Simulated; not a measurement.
# MnI2 (model structure): what the settings do to the optical spectrum

Aim: to see which settings the spectrum of MnI2 (model structure) depends on, and what each costs. The cell was made here by substitution or stacking, whether or not such a phase is known.

Main program and level: unnamed code; DFT, PBE+U, plane-wave PAW, default files, scalar-relativistic, independent-particle optical response without local fields.

**1. The starting structure**

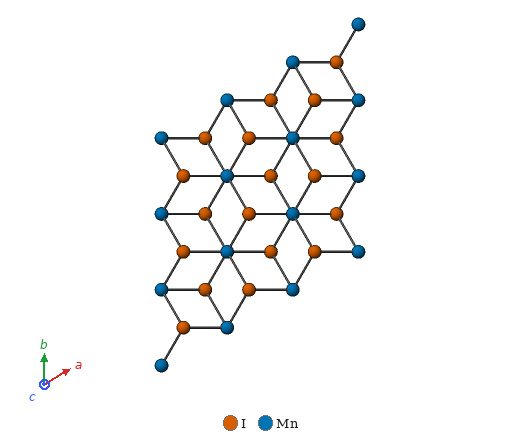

The starting structure, seen from above (iodine orange, manganese blue). 3×3×1 cells are drawn. Some periodic images of atoms are drawn too.

The cell holds 3 atoms: 2 I and 1 Mn. Its edges and angles: a = 4.224 Å, b = 4.224 Å, c = 30.361 Å, α = 90.0°, β = 90.0°, γ = 60.0°. All Br replaced by I in a single layer of MnBr2. Vacuum lies along c. The height across the vacuum is the one that the program set for its solve, not the one typed.

**2. Relaxation**

Spectra hang on bond lengths, so the cell is first brought to its minimum.

This step: DFT, PBE+U, plane-wave PAW, default files, scalar-relativistic, relaxation.

input.yaml

```yaml
crystal:
  lattice:
    - [4.22412558, 0.0, 0.0]
    - [2.11206278, 3.65820006, 0.0]
    - [0.0, 0.0, 19.00877751]
  atoms:
    - { symbol: I, position: [0.66666667, 0.66666667, 0.41371666] }
    - { symbol: I, position: [0.33333333, 0.33333333, 0.58628334] }
    - { symbol: Mn, position: [0.0, 0.0, 0.5], spin: 4.0 }
  periodic: [true, true, false]
magnetization:
  spin_polarized: true
kpoints:
  mp_grid: { grid: [7, 7, 1] }
scf:
  occupations: { method: fermi_dirac, width: 0.05 }
hamiltonian:
  xc: pbe
  pseudopotentials: { kind: paw }
  hubbard: [{ species: Mn, l: d, u_eff: 3.9 }]
output:
  forces: true
  stress: true
relax:
  f_tol: 0.02
  max_steps: 50
  cell: {}
```

Command:

```bash
$ dft run input.yaml --threads 4 --pin off --max-ram 8192MiB --backend cpu --events-out ev --progress --plain --runs-dir out
```

Numbers of over 12 decimals in the logs are rounded to 6 here.

Log:

```text
[...]
F+E_penalty+E_count = -18925.36879725 eV   max|allowed force component| = 1.917e-3 eV/Å   (the final SCF, on the basis selected at the relaxed cell)
  cell:  # Å, volume = 468.2989 Å³
    - [4.220281, 5.768247404019718e-9, 0]
    - [2.110140, 3.654870, 0]
    - [0, 0, 30.360563]
  atoms:
    - { symbol: I, position: [0.666667, 0.666667, 0.257912] }
    - { symbol: I, position: [0.333333, 0.333333, 0.368189] }
    - { symbol: Mn, position: [0, 0, 0.313050] }
[key lines of the parts left out:]
SCF converged after 6 iterations
Magnetization: 5.0000 μB (27.0000 up, 22.0000 down)
Free energy (F): -18925.368797 eV
Fermi energy:    -4.623410 eV
P = ½ c Tr σ = 0.0123 N/m
```

It took 27 s on 4 threads of Intel Xeon Platinum 8259CL at 2.50GHz (Skylake/Cascade Lake), shared host; peak memory 1.1 GiB; 98 s of CPU time.

With the open boundary the program solves in a cell lengthened to 30.4 Å along the normal; volumes below are of that cell.

Relaxation path:

| step | energy less that of the first step (eV) | largest force component (eV/Å) | volume (Å³) |
| --- | --- | --- | --- |
| 1 | 0.0000 | 0.1555 | 469.15 |
| 2 | -0.0021 | 0.1149 | 467.08 |
| 3 | -0.0050 | 0.0017 | 468.30 |
| 4* | -0.0049 | 0.0019 | 468.30 |
| 4* | -0.0049 | 0.0019 | 468.30 |

Relaxation steps marked * repeat the geometry before them on a plane-wave basis chosen anew for their cell, so energy and pressure can jump there.

The run keeps the 12 symmetry operations that it works with, so distortions that break them were not tested.

| cell as run | before | after | change |
| --- | --- | --- | --- |
| a (Å) | 4.224 | 4.220 | -0.1 % |
| b (Å) | 4.224 | 4.220 | -0.1 % |

The atoms that moved most (Å, along periodic axes as changes of fractional coordinates times the final cell, across vacuum about the mean position):

| atom | dx | dy | dz | length |
| --- | --- | --- | --- | --- |
| I1 | 0.000 | 0.000 | -0.034 | 0.034 |
| I2 | 0.000 | 0.000 | 0.034 | 0.034 |

Final coordinates:

```xyz
3
Lattice="4.2203 0.0000 0.0000 2.1101 3.6549 0.0000 0.0000 0.0000 30.3606" Properties=species:S:1:pos:R:3
I     4.2203    2.4366    7.8304
I     2.1101    1.2183   11.1784
Mn    0.0000    0.0000    9.5044
```

The relaxation ends with a largest force component of 0.0019 eV/Å.

**3. Spectrum**

With the density converged, the vertical transitions are summed over the zone.

This step: DFT, PBE+U, plane-wave PAW, default files, scalar-relativistic, independent-particle optical response without local fields.

input.yaml, the sections that differ from step 2:

```yaml
crystal:
  lattice:
    - [4.2202805976, 5.8e-09, 0.0]
    - [2.1101402938, 3.6548702115, 0.0]
    - [0.0, 0.0, 18.35]
  atoms:
    - { symbol: I, position: [0.6666666667, 0.6666666667, 0.4087722305] }
    - { symbol: I, position: [0.3333333333, 0.3333333333, 0.5912277695] }
    - { symbol: Mn, position: [0.0, 0.0, 0.5], spin: 4.0 }
scf:
  occupations: { method: gaussian, width: 0.02 }
output:
  optics:
    e_range: [0, 15]
    de: 0.05
    sigma: 0.1
    nscf_kmesh: { grid: [15, 15, 1] }
    bands: { spectra_wanted_up_to: 15 }
# magnetization, kpoints, hamiltonian: as in step 2
# relax: removed
```

Log:

```text
[...]
Crystal: 3 atoms, lattice volume = 283.041 Å³
Basis set: ecut = 420 eV, 5491 PW (Γ)
Bands: 32, of which v1, the nominal top of the filled ones, is band 25 counted from 1 (24 counted from 0)
[...]
k-points: 8 of 49
[...]
SCF 1 converged in 15 iterations: F = -18925.368799 eV  dr2 = 1.79e-13
[...]
SCF converged after 15 iterations
Magnetization: 5.0000 μB (27.0000 up, 22.0000 down)
[...]
Free energy (F): -18925.368799 eV
[...]
Fermi energy:    -0.237034 eV
[...]
(head of the table of spectra)
# eps_inf(xx yy zz) = 2.638466 2.638466 2.398756
# eps_inf_bands = all
# eps_inf_summed_bands(xx yy zz) = 2.606657 2.606657 2.366883
# eps_inf_completed(xx yy zz) = 2.638466 2.638466 2.398756
# k_sum = mesh_cells
# eps2_relative_error = 0.0007
# eps_inf_relative_error = 0.0039
# f_sum_n_eff(xx yy zz) = 23.735722 23.735722 23.719309 of n_electrons = 49.000000
# f_sum_n_eff_momentum_only(xx yy zz) = 15.156761 15.156761 15.116342
# n_bands = 82
# n_bands_set_by = photon_energy
# valid_up_to_ev = 20.032483
# evaluated_top_ev = 104.500000
# all_electron_strengths = true
# band_completion = completed
# lanczos_steps = 8
# wanted_up_to_ev = 15.000000
# change_inside_cells = 0.0005 (estimated)
```

It took 83 s on 4 threads; peak memory 1.9 GiB; 4.9 min of CPU time.

This step gave:

| Item | Value |
| --- | --- |
| magnetization | 5 μB |
| absolute magnetization | 5.004 μB |
| site moments | 0.04035, 0.04035, 4.661 μB |
| static polarisability along x | 2.393 Å |
| onset (0.5 % absorbance, or the direct gap if higher) | 3.526 eV |
| strongest absorbance peak | 6.573 eV |
| peak absorbance | 17.94 % |
| least direct gap on the mesh | 3.221 eV |
| bands summed | 82 |
| spectra valid up to | 20.03 eV |
| program's estimate of the k-sum error in Im epsilon | 0.07 % |
| electrons in the f-sum | 23.74 |

The absorbance of the free sheet, E ∥ x or y has structure finer than the step of the table below, so its rows give means over 0.5 eV, whole bins alone (the curve runs from 0 to 15 eV). Peaks (eV: height): 4.85: 13.8, 5.25: 16.0, 6.55: 17.9, 7.45: 13.0, 8.65: 13.5.

Absorbance of the free sheet, E ∥ x or y against photon energy; means over each step:

| photon energy (eV) | absorbance of the free sheet, E ∥ x or y (%) |
| --- | --- |
| 2.5 | 0 |
| 3.0 | 0.00352 |
| 3.5 | 1.05 |
| 4.0 | 4.46 |
| 4.5 | 11.6 |
| 5.0 | 13.2 |
| 5.5 | 12.2 |
| 6.0 | 12.6 |
| 6.5 | 16.2 |
| 7.0 | 11.2 |
| 7.5 | 12.4 |
| 8.0 | 11.0 |
| 8.5 | 13.1 |
| 9.0 | 10.6 |
| 9.5 | 8.95 |
| 10.0 | 7.37 |
| 10.5 | 7.63 |
| 11.0 | 6.58 |
| 11.5 | 5.58 |
| 12.0 | 4.42 |
| 12.5 | 4.00 |
| 13.0 | 3.67 |
| 13.5 | 3.59 |
| 14.0 | 3.43 |
| 14.5 | 2.92 |

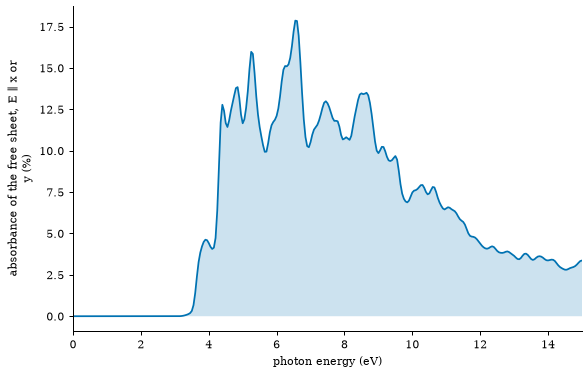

Absorbance of the free sheet, E ∥ x or y against photon energy.

**4. Functional r2SCAN**

r2SCAN is a meta-GGA; through the kinetic-energy density it tends to open gaps somewhat over a GGA.

This step: DFT, r2SCAN+U, plane-wave PAW, default files, scalar-relativistic, independent-particle optical response without local fields.

input.yaml: that of step 3 with these lines changed.

```diff
@@ -16,3 +16,3 @@
 hamiltonian:
-  xc: pbe
+  xc: r2scan
   pseudopotentials: { kind: paw }
```

Log:

```text
[...]
Crystal: 3 atoms, lattice volume = 283.041 Å³
Basis set: ecut = 500 eV, 7225 PW (Γ), exchange–correlation on 128×128×540 points (64 copies of the dense FFT grid, shifted against one another)
Bands: 32, of which v1, the nominal top of the filled ones, is band 25 counted from 1 (24 counted from 0)
[...]
k-points: 8 of 49
[...]
SCF 1 converged in 18 iterations: F = -18962.003480 eV  dr2 = 2.87e-12
[...]
SCF converged after 18 iterations
Magnetization: 5.0000 μB (27.0000 up, 22.0000 down)
[...]
Free energy (F): -18962.003480 eV
[...]
Fermi energy:    -0.304563 eV
[...]
(head of the table of spectra)
# eps_inf(xx yy zz) = 2.383326 2.383326 2.206249
# eps_inf_bands = all
# eps_inf_summed_bands(xx yy zz) = 2.351986 2.351986 2.175035
# eps_inf_completed(xx yy zz) = 2.383326 2.383326 2.206249
# k_sum = mesh_cells
# eps2_relative_error = 0.0006
# eps_inf_relative_error = 0.0040
# f_sum_n_eff(xx yy zz) = 24.525791 24.525791 24.520304 of n_electrons = 49.000000
# f_sum_n_eff_momentum_only(xx yy zz) = 14.252009 14.252009 14.210729
# n_bands = 80
# n_bands_set_by = photon_energy
# valid_up_to_ev = 20.746692
# evaluated_top_ev = 108.600000
# all_electron_strengths = true
# band_completion = completed
# lanczos_steps = 8
# wanted_up_to_ev = 15.000000
# change_inside_cells = 0.0004 (estimated)
```

Elapsed: 2.9 min, on 4 threads; peak memory 2.5 GiB; 11 min of CPU time.

Read-outs, printed or worked out from the files:

* absolute magnetization: 5.011 μB
* site moments: 0.02716, 0.02716, 4.727 μB
* static polarisability along x: 2.020 Å
* onset (0.5 % absorbance, or the direct gap if higher): 4.274 eV
* strongest absorbance peak: 7.303 eV
* peak absorbance: 17.83 %
* least direct gap on the mesh: 3.638 eV
* bands summed: 80
* spectra valid up to: 20.75 eV
* program's estimate of the k-sum error in Im epsilon: 0.06 %
* electrons in the f-sum: 24.53

The absorbance of the free sheet has structure finer than the step of the table below, so its rows give means over 0.5 eV, whole bins alone (the curve runs from 0 to 15 eV). Peaks (eV: height): base run 4.85: 13.8, 5.25: 16.0, 6.55: 17.9, 7.45: 13.0, 8.65: 13.5; functional r2SCAN 5.30: 16.4, 5.90: 16.9, 7.30: 17.8.

The runs together. Table of absorbance of the free sheet by photon energy; means over each step:

| photon energy (eV) | base run (%) | functional r2SCAN (%) |
| --- | --- | --- |
| 2.5 | 0 | 0 |
| 3.0 | 0.00352 | 0 |
| 3.5 | 1.05 | 0.00906 |
| 4.0 | 4.46 | 0.220 |
| 4.5 | 11.6 | 2.39 |
| 5.0 | 13.2 | 8.74 |
| 5.5 | 12.2 | 14.0 |
| 6.0 | 12.6 | 14.3 |
| 6.5 | 16.2 | 12.4 |
| 7.0 | 11.2 | 14.7 |
| 7.5 | 12.4 | 14.6 |
| 8.0 | 11.0 | 13.0 |
| 8.5 | 13.1 | 12.9 |
| 9.0 | 10.6 | 11.6 |
| 9.5 | 8.95 | 11.8 |
| 10.0 | 7.37 | 9.67 |
| 10.5 | 7.63 | 7.99 |
| 11.0 | 6.58 | 7.73 |
| 11.5 | 5.58 | 7.29 |
| 12.0 | 4.42 | 6.85 |
| 12.5 | 4.00 | 5.44 |
| 13.0 | 3.67 | 4.40 |
| 13.5 | 3.59 | 4.07 |
| 14.0 | 3.43 | 3.65 |
| 14.5 | 2.92 | 3.87 |

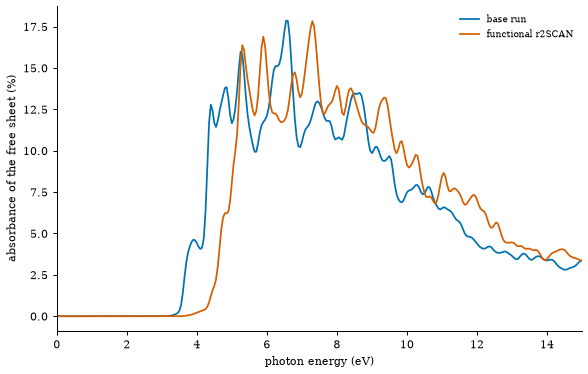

Absorbance of the free sheet, plotted against photon energy.

The static polarisability goes from 2.39 to 2.02 Å, the least direct gap goes from 3.22 to 3.64 eV, the onset goes from 3.53 to 4.27 eV and the strongest peak goes from 6.57 to 7.30 eV, at 2.1 times the base run's time.

**5. Functional LDA**

The cell stays as it is, so only the potential changes with the functional.

This step: DFT, LDA+U, plane-wave PAW, default files, scalar-relativistic, independent-particle optical response without local fields.

input.yaml: that of step 4 with these lines changed.

```diff
@@ -16,3 +16,3 @@
 hamiltonian:
-  xc: r2scan
+  xc: lda
   pseudopotentials: { kind: paw }
```

Log:

```text
[...]
Crystal: 3 atoms, lattice volume = 283.041 Å³
Basis set: ecut = 420 eV, 5491 PW (Γ)
Bands: 32, of which v1, the nominal top of the filled ones, is band 25 counted from 1 (24 counted from 0)
[...]
k-points: 8 of 49
[...]
SCF 1 converged in 16 iterations: F = -18552.601344 eV  dr2 = 4.01e-14
[...]
SCF converged after 16 iterations
Magnetization: 5.0000 μB (27.0000 up, 22.0000 down)
[...]
Free energy (F): -18552.601344 eV
[...]
Fermi energy:    -0.597286 eV
[...]
(head of the table of spectra)
# eps_inf(xx yy zz) = 2.736586 2.736586 2.443244
# eps_inf_bands = all
# eps_inf_summed_bands(xx yy zz) = 2.704628 2.704628 2.411224
# eps_inf_completed(xx yy zz) = 2.736586 2.736586 2.443244
# k_sum = mesh_cells
# eps2_relative_error = 0.0007
# eps_inf_relative_error = 0.0039
# f_sum_n_eff(xx yy zz) = 23.793583 23.793583 23.772992 of n_electrons = 49.000000
# f_sum_n_eff_momentum_only(xx yy zz) = 15.196806 15.196806 15.153546
# n_bands = 82
# n_bands_set_by = photon_energy
# valid_up_to_ev = 20.176597
# evaluated_top_ev = 103.750000
# all_electron_strengths = true
# band_completion = completed
# lanczos_steps = 8
# wanted_up_to_ev = 15.000000
# change_inside_cells = 0.0005 (estimated)
```

The job ended after 86 s (4 threads; peak memory 1.9 GiB; 5.1 min of CPU time).

Numbers from this step:

* absolute magnetization: 5.000 μB
* site moments: 0.04749, 0.04749, 4.628 μB
* static polarisability along x: 2.536 Å
* onset (0.5 % absorbance, or the direct gap if higher): 3.246 eV
* strongest absorbance peak: 6.408 eV
* peak absorbance: 17.79 %
* least direct gap on the mesh: 3.137 eV
* bands summed: 82
* spectra valid up to: 20.18 eV
* program's estimate of the k-sum error in Im epsilon: 0.07 %
* electrons in the f-sum: 23.79

The absorbance of the free sheet has structure finer than the step of the table below, so its rows give means over 1 eV, whole bins alone (the curve runs from 0 to 15 eV). Peaks (eV: height): base run 4.8: 13.8, 5.2: 16.0, 6.5: 17.9, 7.5: 13.0, 8.7: 13.5; functional LDA 5.2: 16.9, 6.4: 17.8, 8.6: 13.9.

The runs together. Table of absorbance of the free sheet by photon energy; means over each step:

| photon energy (eV) | base run (%) | functional LDA (%) |
| --- | --- | --- |
| 2 | 0 | 0 |
| 3 | 0.0337 | 0.619 |
| 4 | 5.47 | 7.05 |
| 5 | 13.2 | 13.2 |
| 6 | 12.8 | 13.5 |
| 7 | 12.9 | 12.0 |
| 8 | 11.8 | 11.5 |
| 9 | 11.0 | 10.5 |
| 10 | 7.70 | 7.27 |
| 11 | 6.69 | 6.47 |
| 12 | 4.54 | 4.26 |
| 13 | 3.72 | 3.62 |
| 14 | 3.33 | 3.22 |

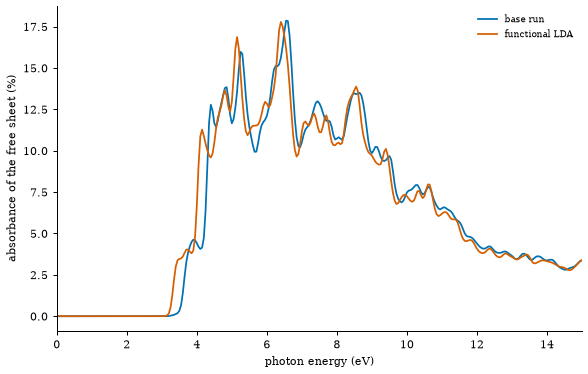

Absorbance of the free sheet, plotted against photon energy.

The static polarisability goes from 2.39 to 2.54 Å, the least direct gap goes from 3.22 to 3.14 eV, the onset goes from 3.53 to 3.25 eV and the strongest peak goes from 6.57 to 6.41 eV, at about the same cost.

**6. Runs side by side**

Times are for 4 threads of Intel Xeon Platinum 8259CL at 2.50GHz (Skylake/Cascade Lake), shared host. Results by setting:

| no. | run | static polarisability along x (Å) | onset (0.5 % absorbance, or the direct gap if higher) (eV) | least direct gap on the mesh (eV) | strongest absorbance peak (eV) | time | memory (GiB) |
| --- | --- | --- | --- | --- | --- | --- | --- |
| 1 | spectrum | 2.393 | 3.526 | 3.221 | 6.573 | 83 s | 1.9 |
| 2 | functional r2SCAN | 2.020 | 4.274 | 3.638 | 7.303 | 2.9 min | 2.5 |
| 3 | functional LDA | 2.536 | 3.246 | 3.137 | 6.408 | 86 s | 1.9 |

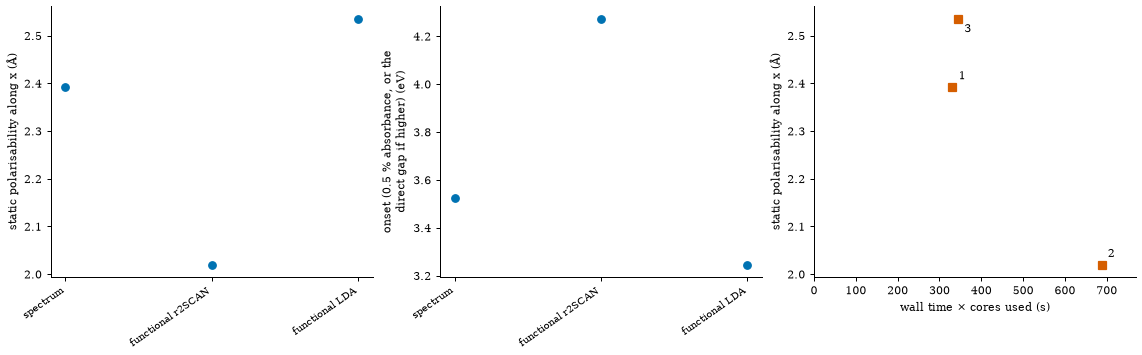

The series as plots; the last panel sets the first result against cost, with the runs numbered as in the table.

**7. Summary of results**

| Quantity | Value |
| --- | --- |
| static polarisability along x | 2.39 Å |
| onset (0.5 % absorbance, or the direct gap if higher) | 3.53 eV |
| strongest absorbance peak | 6.57 eV |
| peak absorbance | 17.9 % |

**Reading.** The static polarisability moves most in “functional r2SCAN” (-16 %) and “functional LDA” (+6 %). In the base run the highest peak of the absorbance is 17.9 % of normally incident light, at 6.57 eV (E ∥ x, up to 15 eV). Across the runs of step 6 the static polarisability along x runs from 2.02 Å (functional r2SCAN) to 2.54 Å (functional LDA), while the wall time spans a factor of 2.1. Excitons and phonon-assisted transitions are missing, and so are local fields. In the base run ε includes the program's bounded estimate of what the bands above those summed add. Spin-orbit coupling is left out although heavy atoms are present. The magnetic state comes from one start and need not be the lowest. In the base run the cell is 18.4 Å high, and the in-plane polarisability is (ε − 1) times that height over 4π; a run in another cell uses its own height. Besides steps told in other documents, this task had 1 step that ran out of time; those not told in a step above aren't shown.

[Logs are printed without paths, hosts, clocks, repeated set-up lines and the standing remarks that a program may print on its own settings, such as how far it seeks lower states.]

[Hosts, paths, dates, database ids (printed as entryN), source tags and the programs' standing remarks are cut or masked in the printed files.]
